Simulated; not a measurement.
# CuGe4: the cost of one run

Computed with an electronic-structure code (DFT PBE, scalar-relativistic, plane waves, PAW, unless a step's input says otherwise).

2 further runs of the same task are left out: 2 set aside as unsound or not needed. Runs told in other sessions of the task aren't counted.

## Step 1: The starting structure

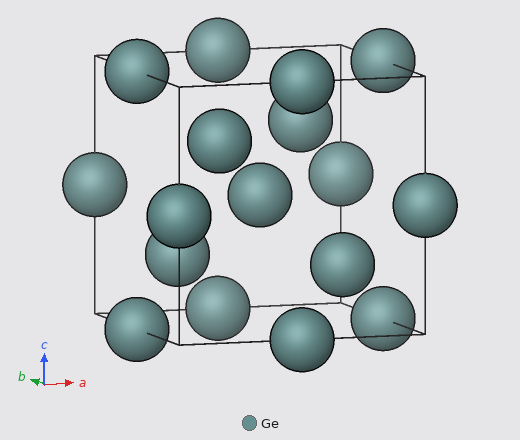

Start, viewed slightly off an axis; germanium teal. The cell drawn here is the conventional one.

As a file:

```cif
data_structure
_symmetry_space_group_name_H-M 'P 1'
_symmetry_Int_Tables_number 1
_cell_length_a 4.0005
_cell_length_b 4.0005
_cell_length_c 4.0005
_cell_angle_alpha 60.000
_cell_angle_beta 60.000
_cell_angle_gamma 60.000
_cell_volume 45.27
loop_
_atom_site_label
_atom_site_type_symbol
_atom_site_fract_x
_atom_site_fract_y
_atom_site_fract_z
_atom_site_occupancy
Ge1 Ge 0.50000 0.50000 0.50000 1
Ge2 Ge 0.75000 0.75000 0.75000 1
```

The structure comes from the Crystallography Open Database.

## Step 6: Setting up the map

Atoms count from 1 in the order of the input.

Cu is moved over the surface cell; relaxed at each place: the height of the adsorbate's atoms; substrate rigid; the origin of the map has the adsorbate above Ge4.

First coordinate, position of Cu5 along the first surface vector, from above Ge4: 8 values from 0.000 to 0.875, periodic. Second coordinate, position of Cu5 along the second surface vector, from above Ge4: 8 values from 0.000 to 0.875, periodic.

Relaxed at each point: the height of the adsorbate's atoms; substrate rigid. Points are written as (first, second).

The two vectors of the plane (Å): (4.074, 0.000, 0.000); (0.000, 4.074, 0.000).

(The set-up runs are not shown.)

## Step 7: Point (0/8, 2/8) of the map's two axes

Input file input.yaml:

```yaml
crystal:
  lattice:
    - [4.0740542205, 0.0, 0.0]
    - [0.0, 4.0740542205, 0.0]
    - [0.0, 0.0, 19.855756859]
  atoms:
    - { symbol: Ge, position: [0.0, 0.5, 0.20145291] }
    - { symbol: Ge, position: [0.0, 0.0, 0.2739958855] }
    - { symbol: Ge, position: [0.5, 0.0, 0.3493666156] }
    - { symbol: Ge, position: [0.5, 0.5, 0.4208228837] }
    - { symbol: Cu, position: [0.5, 0.75, 0.5243805823] }
basis:
  ecutwfc: 420
kpoints:
  mp_grid: { grid: [7, 7, 1] }
hamiltonian:
  xc: pbe
  pseudopotentials: { kind: paw, paw: { folder: soft_1 } }
scf:
  occupations: { method: gaussian, width: 0.1 }
output:
  forces: true
  eigenvalues: true
  write_density: true
  write_potential: true
  elf: true
  volumetric_format: npy
relax:
  adjacent_minimum: "off"
  f_tol: 0.025
  max_steps: 16
  constraints: [{ sites: [0, 1, 2, 3] }, { sites: [4], fix: xy }]
efield:
  axis: 3
  dipole_correction: true
  ramp_width: 0.04
```

Command:

```sh
$ dft run input.yaml --threads 2 --pin off --max-ram 6144MiB --backend cpu --events-out ev --progress --plain --runs-dir out
```

Q: Estimate wall time and peak memory on 2 threads of AMD EPYC 9R45 (Zen 5), shared host.

About 16 s, with a peak of 0.7 GiB.
